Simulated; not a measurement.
**MgSe+ (doublet): B2PLYP, RPA-PBE over a scan of the distance Se1–Mg2, cc-pVDZ**

Aim: run MgSe+ (doublet) with these functionals over a scan of the distance Se1–Mg2, and hold them against the top wave-function level at the same points.

Method: cc-pVDZ, all electrons in the functionals, frozen cores in the correlation of double hybrids and RPA; program: unnamed code, Gaussian basis.

The runs, in order: B2PLYP, RPA-PBE, at 1.928 Å; 2.162 Å; 2.369 Å; 2.638 Å; 2.846 Å; 3.285 Å; 3.821 Å; 4.416 Å; 5.243 Å; 6.485 Å; 8.248 Å.

42 further runs of the same task are left out: 23 for a known fault of the program, 15 that didn't finish, 4 set aside as unsound or not needed. Runs told in other sessions of the task aren't counted.

## 1. The geometry

The geometry derives from a PBE0/def2-TZVP stationary point (not a proven minimum). One bond is set to the value named and the two fragments are kept rigid. No spin-orbit coupling is included. The filled d shell of Se may be among the frozen orbitals whatever the setting's name suggests.

2 atoms, charge 1, spin multiplicity 2.

Atoms are counted from 1 here; the program's logs count them from 0.

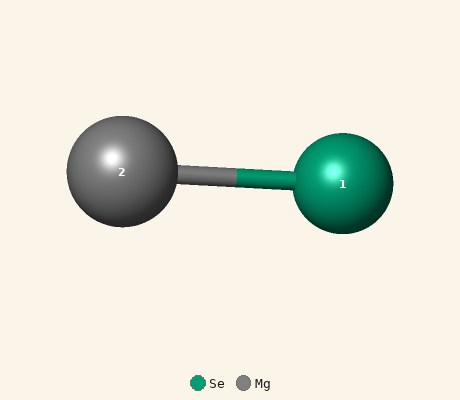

The geometry (selenium teal, magnesium grey); atoms are numbered from 1 in the order of the file.

Geometry (Å):

```
Se    0.00000    0.00000    0.00000
Mg    0.00000    0.00000    2.36950
```

No dispersion term is added.

The geometry shown and the zero of energy belong to the point 2.369 Å. The yardstick, FCI, and other wave-function levels (R restricted, U unrestricted, valence and pair active spaces) come from earlier runs.

## 2. B2PLYP, 1.928 Å

in.yaml

```yaml
crystal:
  periodic: [false, false, false]
  atoms:
    - {symbol: Se, position_ang: [0.000000, 0.000000, 0.000000]}
    - {symbol: Mg, position_ang: [0.000000, 0.000000, 1.928000]}
basis:
  gaussian: {orbitals: cc-pVDZ}
total_charge: 1
magnetization: {spin_polarized: true, initial_magnetization: 1}
hamiltonian: {xc: {name: B2PLYP}}
correlation: {electrons: outside_noble_gas}
```

Launch:

```bash
dft run in.yaml --threads 1 --pin off --events-out ev --progress --plain --max-ram 2393MiB
```

The log of the run:

```text
Functional definition: B2PLYP
  name "B2PLYP"
  cite "Grimme, J. Chem. Phys. 124, 034108 (2006) doi:10.1063/1.2148954"
  cite "Becke, Phys. Rev. A 38, 3098 (1988) doi:10.1103/PhysRevA.38.3098"
  cite "Lee, Yang & Parr, Phys. Rev. B 37, 785 (1988) doi:10.1103/PhysRevB.37.785"
  parameter a = 0.53
  parameter c = 0.27
  exchange = (1 - a)*b88_x + a*exact_x
  correlation = (1 - c)*lyp_c + c*(mp2_os + mp2_ss)
492 factors; integrals over basis functions are off by at most 8.5e-4 eV
mean field evaluation 1: about -70765.7034 eV, gradient 1.8e1 eV
mean field evaluation 2: about -70765.7270 eV, gradient 1.8e1 eV
mean field evaluation 4: about -70768.1103 eV, gradient 7.4e-1 eV
mean field evaluation 8: about -70768.1192 eV, gradient 3.6e-2 eV
mean field evaluation 16: about -70768.1193 eV, gradient 2.8e-5 eV
mean field evaluation 32: about -70767.3751 eV, gradient 3.7e0 eV
mean field -70768.11927897 eV, -2600.6804151481 hartree, gradient 2.5e-6 eV, S^2 0.754370; 3 other end points of the search recorded, 0 dependent functions left out
19 core orbitals not correlated: weight in the atoms' cores, before any rotation towards them, 1.000 or more for the frozen orbitals, at most 0.000 for the correlated occupied ones
reference -70768.11940554 eV, -2600.6804197992 hartree; 4, 3 occupied and 22, 23 virtual orbitals, 492 factors
second order -3.43797402 eV of doubles, -0.00000000 eV of singles
Total energy: -70769.04765852 eV, -2600.7145324673 hartree
```

Wall time 3.8 s (1 thread of Arm Neoverse V1, shared host).

From the report: ⟨S²⟩ of the determinant 0.754 (pure doublet: 0.75).

## 3. B2PLYP, 2.162 Å

Changes to in.yaml since step 2:

```diff
@@ -4,3 +4,3 @@
     - {symbol: Se, position_ang: [0.000000, 0.000000, 0.000000]}
-    - {symbol: Mg, position_ang: [0.000000, 0.000000, 1.928000]}
+    - {symbol: Mg, position_ang: [0.000000, 0.000000, 2.162000]}
 basis:
```

Launched as before.

The log of the run (excerpt; [...] marks lines left out):

```text
Functional definition: B2PLYP
  name "B2PLYP"
  cite "Grimme, J. Chem. Phys. 124, 034108 (2006) doi:10.1063/1.2148954"
  cite "Becke, Phys. Rev. A 38, 3098 (1988) doi:10.1103/PhysRevA.38.3098"
  cite "Lee, Yang & Parr, Phys. Rev. B 37, 785 (1988) doi:10.1103/PhysRevB.37.785"
[...]
492 factors; integrals over basis functions are off by at most 6.9e-4 eV
[...]
mean field -70769.66816144 eV, -2600.7373355288 hartree, gradient 5.0e-6 eV, S^2 0.755980; 2 other end points of the search recorded, 0 dependent functions left out
19 core orbitals not correlated: weight in the atoms' cores, before any rotation towards them, 1.000 or more for the frozen orbitals, at most 0.000 for the correlated occupied ones
reference -70769.66828794 eV, -2600.7373401778 hartree; 4, 3 occupied and 22, 23 virtual orbitals, 492 factors
second order -3.51835182 eV of doubles, -0.00000000 eV of singles
Total energy: -70770.61824293 eV, -2600.7722503798 hartree
```

Run time: 4.3 s. Hardware: 1 thread of Arm Neoverse V1, shared host.

From the report: ⟨S²⟩ of the determinant 0.756 (pure doublet: 0.75).

## 4. B2PLYP, 2.369 Å

Changes to in.yaml since step 3:

```diff
@@ -4,3 +4,3 @@
     - {symbol: Se, position_ang: [0.000000, 0.000000, 0.000000]}
-    - {symbol: Mg, position_ang: [0.000000, 0.000000, 2.162000]}
+    - {symbol: Mg, position_ang: [0.000000, 0.000000, 2.369500]}
 basis:
```

Same command.

The log of the run (excerpt; [...] marks lines left out):

```text
Functional definition: B2PLYP
  name "B2PLYP"
  cite "Grimme, J. Chem. Phys. 124, 034108 (2006) doi:10.1063/1.2148954"
  cite "Becke, Phys. Rev. A 38, 3098 (1988) doi:10.1103/PhysRevA.38.3098"
  cite "Lee, Yang & Parr, Phys. Rev. B 37, 785 (1988) doi:10.1103/PhysRevB.37.785"
[...]
493 factors; integrals over basis functions are off by at most 6.3e-4 eV
[...]
mean field -70769.98439889 eV, -2600.7489570409 hartree, gradient 1.5e-6 eV, S^2 0.760869; 6 other end points of the search recorded, 0 dependent functions left out
19 core orbitals not correlated: weight in the atoms' cores, before any rotation towards them, 1.000 or more for the frozen orbitals, at most 0.000 for the correlated occupied ones
reference -70769.98452543 eV, -2600.7489616911 hartree; 4, 3 occupied and 22, 23 virtual orbitals, 493 factors
second order -3.58603536 eV of doubles, -0.00000000 eV of singles
Total energy: -70770.95275498 eV, -2600.7845434707 hartree
```

It took 6 s on 1 thread of Arm Neoverse V1, shared host.

From the report: ⟨S²⟩ of the determinant 0.761 (pure doublet: 0.75).

## 5. B2PLYP, 2.638 Å

Changes to in.yaml since step 4:

```diff
@@ -4,3 +4,3 @@
     - {symbol: Se, position_ang: [0.000000, 0.000000, 0.000000]}
-    - {symbol: Mg, position_ang: [0.000000, 0.000000, 2.369500]}
+    - {symbol: Mg, position_ang: [0.000000, 0.000000, 2.638000]}
 basis:
```

Same command.

The log of the run (excerpt; [...] marks lines left out):

```text
Functional definition: B2PLYP
  name "B2PLYP"
  cite "Grimme, J. Chem. Phys. 124, 034108 (2006) doi:10.1063/1.2148954"
  cite "Becke, Phys. Rev. A 38, 3098 (1988) doi:10.1103/PhysRevA.38.3098"
  cite "Lee, Yang & Parr, Phys. Rev. B 37, 785 (1988) doi:10.1103/PhysRevB.37.785"
[...]
493 factors; integrals over basis functions are off by at most 9.1e-4 eV
[...]
mean field -70769.76011593 eV, -2600.7407147942 hartree, gradient 4.1e-6 eV, S^2 0.808677; 6 other end points of the search recorded, 0 dependent functions left out
19 core orbitals not correlated: weight in the atoms' cores, before any rotation towards them, 1.000 or more for the frozen orbitals, at most 0.000 for the correlated occupied ones
reference -70769.76024292 eV, -2600.7407194610 hartree; 4, 3 occupied and 22, 23 virtual orbitals, 493 factors
second order -3.60602263 eV of doubles, -0.00000000 eV of singles
Total energy: -70770.73386903 eV, -2600.7764995607 hartree
```

It took 8 s on 1 thread of Arm Neoverse V1, shared host.

From the report: ⟨S²⟩ of the determinant 0.809 (pure doublet: 0.75).

From 2.369 Å: +5.0 kcal/mol.

## 6. B2PLYP, 2.846 Å

Changes to in.yaml since step 5:

```diff
@@ -4,3 +4,3 @@
     - {symbol: Se, position_ang: [0.000000, 0.000000, 0.000000]}
-    - {symbol: Mg, position_ang: [0.000000, 0.000000, 2.638000]}
+    - {symbol: Mg, position_ang: [0.000000, 0.000000, 2.846000]}
 basis:
```

Same command.

The log of the run (excerpt; [...] marks lines left out):

```text
Functional definition: B2PLYP
  name "B2PLYP"
  cite "Grimme, J. Chem. Phys. 124, 034108 (2006) doi:10.1063/1.2148954"
  cite "Becke, Phys. Rev. A 38, 3098 (1988) doi:10.1103/PhysRevA.38.3098"
  cite "Lee, Yang & Parr, Phys. Rev. B 37, 785 (1988) doi:10.1103/PhysRevB.37.785"
[...]
493 factors; integrals over basis functions are off by at most 9.0e-4 eV
[...]
mean field -70769.44381242 eV, -2600.7290908545 hartree, gradient 1.8e-6 eV, S^2 1.129728; 10 other end points of the search recorded, 0 dependent functions left out
19 core orbitals not correlated: weight in the atoms' cores, before any rotation towards them, 1.000 or more for the frozen orbitals, at most 0.000 for the correlated occupied ones
reference -70769.44393981 eV, -2600.7290955359 hartree; 4, 3 occupied and 22, 23 virtual orbitals, 493 factors
second order -3.27604085 eV of doubles, -0.00000000 eV of singles
Total energy: -70770.32847084 eV, -2600.7616014517 hartree
```

Wall time 15 s (1 thread of Arm Neoverse V1, shared host).

From the report: ⟨S²⟩ of the determinant 1.130 (pure doublet: 0.75).

From 2.369 Å: +14.4 kcal/mol.

## 7. B2PLYP, 3.285 Å

Changes to in.yaml since step 6:

```diff
@@ -4,3 +4,3 @@
     - {symbol: Se, position_ang: [0.000000, 0.000000, 0.000000]}
-    - {symbol: Mg, position_ang: [0.000000, 0.000000, 2.846000]}
+    - {symbol: Mg, position_ang: [0.000000, 0.000000, 3.285000]}
 basis:
```

Same command.

The log of the run (excerpt; [...] marks lines left out):

```text
Functional definition: B2PLYP
  name "B2PLYP"
  cite "Grimme, J. Chem. Phys. 124, 034108 (2006) doi:10.1063/1.2148954"
  cite "Becke, Phys. Rev. A 38, 3098 (1988) doi:10.1103/PhysRevA.38.3098"
  cite "Lee, Yang & Parr, Phys. Rev. B 37, 785 (1988) doi:10.1103/PhysRevB.37.785"
[...]
490 factors; integrals over basis functions are off by at most 5.7e-4 eV
[...]
mean field -70769.19941265 eV, -2600.7201093288 hartree, gradient 1.1e-6 eV, S^2 1.754093; 8 other end points of the search recorded, 0 dependent functions left out
19 core orbitals not correlated: weight in the atoms' cores, before any rotation towards them, 1.000 or more for the frozen orbitals, at most 0.000 for the correlated occupied ones
reference -70769.19954116 eV, -2600.7201140512 hartree; 4, 3 occupied and 22, 23 virtual orbitals, 490 factors
second order -2.55616994 eV of doubles, -0.00000000 eV of singles
Total energy: -70769.88970704 eV, -2600.7454771796 hartree
```

Wall time 13 s (1 thread of Arm Neoverse V1, shared host).

From the report: ⟨S²⟩ of the determinant 1.754 (pure doublet: 0.75). The determinant of B2PLYP (⟨S²⟩ 1.75) is far from a pure spin state, so its energy mixes those of several spin states; that is harmless only where they are near-degenerate.

From 2.369 Å: +24.5 kcal/mol.

## 8. B2PLYP, 3.821 Å

Changes to in.yaml since step 7:

```diff
@@ -4,3 +4,3 @@
     - {symbol: Se, position_ang: [0.000000, 0.000000, 0.000000]}
-    - {symbol: Mg, position_ang: [0.000000, 0.000000, 3.285000]}
+    - {symbol: Mg, position_ang: [0.000000, 0.000000, 3.821000]}
 basis:
```

The command is unchanged.

The log of the run (excerpt; [...] marks lines left out):

```text
Functional definition: B2PLYP
  name "B2PLYP"
  cite "Grimme, J. Chem. Phys. 124, 034108 (2006) doi:10.1063/1.2148954"
  cite "Becke, Phys. Rev. A 38, 3098 (1988) doi:10.1103/PhysRevA.38.3098"
  cite "Lee, Yang & Parr, Phys. Rev. B 37, 785 (1988) doi:10.1103/PhysRevB.37.785"
[...]
490 factors; integrals over basis functions are off by at most 4.1e-4 eV
[...]
mean field -70768.97279012 eV, -2600.7117811043 hartree, gradient 3.2e-6 eV, S^2 1.754019; 7 other end points of the search recorded, 0 dependent functions left out
19 core orbitals not correlated: weight in the atoms' cores, before any rotation towards them, 1.000 or more for the frozen orbitals, at most 0.000 for the correlated occupied ones
reference -70768.97292510 eV, -2600.7117860646 hartree; 4, 3 occupied and 22, 23 virtual orbitals, 490 factors
second order -2.49948275 eV of doubles, -0.00000000 eV of singles
Total energy: -70769.64778544 eV, -2600.7365867248 hartree
```

Wall time 10 s (1 thread of Arm Neoverse V1, shared host).

From the report: ⟨S²⟩ of the determinant 1.754 (pure doublet: 0.75). The determinant of B2PLYP (⟨S²⟩ 1.75) is far from a pure spin state, so its energy mixes those of several spin states; that is harmless only where they are near-degenerate.

From 2.369 Å: +30.1 kcal/mol.

## 9. B2PLYP, 4.416 Å

Changes to in.yaml since step 8:

```diff
@@ -4,3 +4,3 @@
     - {symbol: Se, position_ang: [0.000000, 0.000000, 0.000000]}
-    - {symbol: Mg, position_ang: [0.000000, 0.000000, 3.821000]}
+    - {symbol: Mg, position_ang: [0.000000, 0.000000, 4.416000]}
 basis:
```

Same command.

The log of the run (excerpt; [...] marks lines left out):

```text
Functional definition: B2PLYP
  name "B2PLYP"
  cite "Grimme, J. Chem. Phys. 124, 034108 (2006) doi:10.1063/1.2148954"
  cite "Becke, Phys. Rev. A 38, 3098 (1988) doi:10.1103/PhysRevA.38.3098"
  cite "Lee, Yang & Parr, Phys. Rev. B 37, 785 (1988) doi:10.1103/PhysRevB.37.785"
[...]
490 factors; integrals over basis functions are off by at most 3.6e-4 eV
[...]
mean field -70768.78339810 eV, -2600.7048210760 hartree, gradient 1.4e-6 eV, S^2 1.754020; 6 other end points of the search recorded, 0 dependent functions left out
19 core orbitals not correlated: weight in the atoms' cores, before any rotation towards them, 1.000 or more for the frozen orbitals, at most 0.000 for the correlated occupied ones
reference -70768.78353989 eV, -2600.7048262865 hartree; 4, 3 occupied and 22, 23 virtual orbitals, 490 factors
second order -2.44842044 eV of doubles, -0.00000000 eV of singles
Total energy: -70769.44461341 eV, -2600.7291202902 hartree
```

Run time: 9.5 s. Hardware: 1 thread of Arm Neoverse V1, shared host.

From the report: ⟨S²⟩ of the determinant 1.754 (pure doublet: 0.75). The determinant of B2PLYP (⟨S²⟩ 1.75) is far from a pure spin state, so its energy mixes those of several spin states; that is harmless only where they are near-degenerate.

From 2.369 Å: +34.8 kcal/mol.

## 10. B2PLYP, 5.243 Å

Changes to in.yaml since step 9:

```diff
@@ -4,3 +4,3 @@
     - {symbol: Se, position_ang: [0.000000, 0.000000, 0.000000]}
-    - {symbol: Mg, position_ang: [0.000000, 0.000000, 4.416000]}
+    - {symbol: Mg, position_ang: [0.000000, 0.000000, 5.243000]}
 basis:
```

The command is unchanged.

The log of the run (excerpt; [...] marks lines left out):

```text
Functional definition: B2PLYP
  name "B2PLYP"
  cite "Grimme, J. Chem. Phys. 124, 034108 (2006) doi:10.1063/1.2148954"
  cite "Becke, Phys. Rev. A 38, 3098 (1988) doi:10.1103/PhysRevA.38.3098"
  cite "Lee, Yang & Parr, Phys. Rev. B 37, 785 (1988) doi:10.1103/PhysRevB.37.785"
[...]
490 factors; integrals over basis functions are off by at most 2.2e-4 eV
[...]
mean field -70768.64065418 eV, -2600.6995753336 hartree, gradient 1.6e-6 eV, S^2 1.753685; 9 other end points of the search recorded, 0 dependent functions left out
19 core orbitals not correlated: weight in the atoms' cores, before any rotation towards them, 1.000 or more for the frozen orbitals, at most 0.000 for the correlated occupied ones
reference -70768.64080424 eV, -2600.6995808483 hartree; 4, 3 occupied and 22, 23 virtual orbitals, 490 factors
second order -2.41101806 eV of doubles, -0.00000000 eV of singles
Total energy: -70769.29177912 eV, -2600.7235037337 hartree
```

Run time: 11 s. Hardware: 1 thread of Arm Neoverse V1, shared host.

From the report: ⟨S²⟩ of the determinant 1.754 (pure doublet: 0.75). The determinant of B2PLYP (⟨S²⟩ 1.75) is far from a pure spin state, so its energy mixes those of several spin states; that is harmless only where they are near-degenerate.

From 2.369 Å: +38.3 kcal/mol.

## 11. B2PLYP, 6.485 Å

Changes to in.yaml since step 10:

```diff
@@ -4,3 +4,3 @@
     - {symbol: Se, position_ang: [0.000000, 0.000000, 0.000000]}
-    - {symbol: Mg, position_ang: [0.000000, 0.000000, 5.243000]}
+    - {symbol: Mg, position_ang: [0.000000, 0.000000, 6.485000]}
 basis:
```

The command is unchanged.

The log of the run (excerpt; [...] marks lines left out):

```text
Functional definition: B2PLYP
  name "B2PLYP"
  cite "Grimme, J. Chem. Phys. 124, 034108 (2006) doi:10.1063/1.2148954"
  cite "Becke, Phys. Rev. A 38, 3098 (1988) doi:10.1103/PhysRevA.38.3098"
  cite "Lee, Yang & Parr, Phys. Rev. B 37, 785 (1988) doi:10.1103/PhysRevB.37.785"
[...]
490 factors; integrals over basis functions are off by at most 2.3e-4 eV
[...]
mean field -70768.55635533 eV, -2600.6964774081 hartree, gradient 4.8e-6 eV, S^2 1.753150; 9 other end points of the search recorded, 0 dependent functions left out
19 core orbitals not correlated: weight in the atoms' cores, before any rotation towards them, 1.000 or more for the frozen orbitals, at most 0.000 for the correlated occupied ones
reference -70768.55652114 eV, -2600.6964835013 hartree; 4, 3 occupied and 22, 23 virtual orbitals, 490 factors
second order -2.39574701 eV of doubles, -0.00000000 eV of singles
Total energy: -70769.20337283 eV, -2600.7202548626 hartree
```

Wall time 12 s (1 thread of Arm Neoverse V1, shared host).

From the report: ⟨S²⟩ of the determinant 1.753 (pure doublet: 0.75). The determinant of B2PLYP (⟨S²⟩ 1.75) is far from a pure spin state, so its energy mixes those of several spin states; that is harmless only where they are near-degenerate.

From 2.369 Å: +40.3 kcal/mol.

## 12. B2PLYP, 8.248 Å

Changes to in.yaml since step 11:

```diff
@@ -4,3 +4,3 @@
     - {symbol: Se, position_ang: [0.000000, 0.000000, 0.000000]}
-    - {symbol: Mg, position_ang: [0.000000, 0.000000, 6.485000]}
+    - {symbol: Mg, position_ang: [0.000000, 0.000000, 8.248000]}
 basis:
```

Launched as before.

The log of the run (excerpt; [...] marks lines left out):

```text
Functional definition: B2PLYP
  name "B2PLYP"
  cite "Grimme, J. Chem. Phys. 124, 034108 (2006) doi:10.1063/1.2148954"
  cite "Becke, Phys. Rev. A 38, 3098 (1988) doi:10.1103/PhysRevA.38.3098"
  cite "Lee, Yang & Parr, Phys. Rev. B 37, 785 (1988) doi:10.1103/PhysRevB.37.785"
[...]
490 factors; integrals over basis functions are off by at most 1.5e-4 eV
[...]
mean field -70768.52347897 eV, -2600.6952692241 hartree, gradient 6.2e-7 eV, S^2 1.753006; 10 other end points of the search recorded, 0 dependent functions left out
19 core orbitals not correlated: weight in the atoms' cores, before any rotation towards them, 1.000 or more for the frozen orbitals, at most 0.000 for the correlated occupied ones
reference -70768.52367006 eV, -2600.6952762466 hartree; 4, 3 occupied and 22, 23 virtual orbitals, 490 factors
second order -2.39414739 eV of doubles, -0.00000000 eV of singles
Total energy: -70769.17008986 eV, -2600.7190317359 hartree
```

It took 13 s on 1 thread of Arm Neoverse V1, shared host.

From the report: ⟨S²⟩ of the determinant 1.753 (pure doublet: 0.75). The determinant of B2PLYP (⟨S²⟩ 1.75) is far from a pure spin state, so its energy mixes those of several spin states; that is harmless only where they are near-degenerate.

From 2.369 Å: +41.1 kcal/mol.

## 13. RPA-PBE, 1.928 Å

in.yaml

```yaml
crystal:
  periodic: [false, false, false]
  atoms:
    - {symbol: Se, position_ang: [0.000000, 0.000000, 0.000000]}
    - {symbol: Mg, position_ang: [0.000000, 0.000000, 1.928000]}
basis:
  gaussian: {orbitals: cc-pVDZ}
total_charge: 1
magnetization: {spin_polarized: true, initial_magnetization: 1}
hamiltonian: {xc: {name: PBE}}
correlation: {method: rpa, electrons: outside_noble_gas}
```

The command is unchanged.

The log of the run (excerpt; [...] marks lines left out):

```text
Functional definition: PBE
  name "PBE"
  cite "Perdew, Burke & Ernzerhof, Phys. Rev. Lett. 77, 3865 (1996) doi:10.1103/PhysRevLett.77.3865"
  parent pbe
[...]
492 factors; integrals over basis functions are off by at most 8.5e-4 eV
[...]
mean field -70770.41737182 eV, -2600.7648685026 hartree, gradient 1.0e-6 eV, S^2 0.752910; 2 other end points of the search recorded, 0 dependent functions left out
19 core orbitals not correlated: weight in the atoms' cores, before any rotation towards them, 0.999 or more for the frozen orbitals, at most 0.001 for the correlated occupied ones
reference -70725.09893581 eV, -2599.0994466970 hartree; 4, 3 occupied and 22, 23 virtual orbitals, 492 factors
Total energy: -70730.29952950 eV, -2599.2905649902 hartree
```

Run time: 4.1 s. Hardware: 1 thread of Arm Neoverse V1, shared host.

From the report: ⟨S²⟩ of the determinant 0.753 (pure doublet: 0.75).

## 14. RPA-PBE, 2.162 Å

Changes to in.yaml since step 13:

```diff
@@ -4,3 +4,3 @@
     - {symbol: Se, position_ang: [0.000000, 0.000000, 0.000000]}
-    - {symbol: Mg, position_ang: [0.000000, 0.000000, 1.928000]}
+    - {symbol: Mg, position_ang: [0.000000, 0.000000, 2.162000]}
 basis:
```

Launched as before.

The log of the run (excerpt; [...] marks lines left out):

```text
Functional definition: PBE
  name "PBE"
  cite "Perdew, Burke & Ernzerhof, Phys. Rev. Lett. 77, 3865 (1996) doi:10.1103/PhysRevLett.77.3865"
  parent pbe
[...]
492 factors; integrals over basis functions are off by at most 6.9e-4 eV
[...]
mean field -70771.97310180 eV, -2600.8220405247 hartree, gradient 5.3e-6 eV, S^2 0.754049; 9 other end points of the search recorded, 0 dependent functions left out
19 core orbitals not correlated: weight in the atoms' cores, before any rotation towards them, 1.000 or more for the frozen orbitals, at most 0.000 for the correlated occupied ones
reference -70726.68955626 eV, -2599.1579009204 hartree; 4, 3 occupied and 22, 23 virtual orbitals, 492 factors
Total energy: -70731.98034805 eV, -2599.3523339327 hartree
```

It took 10 s on 1 thread of Arm Neoverse V1, shared host.

From the report: ⟨S²⟩ of the determinant 0.754 (pure doublet: 0.75).

(Part 1 of 2 ends here.)
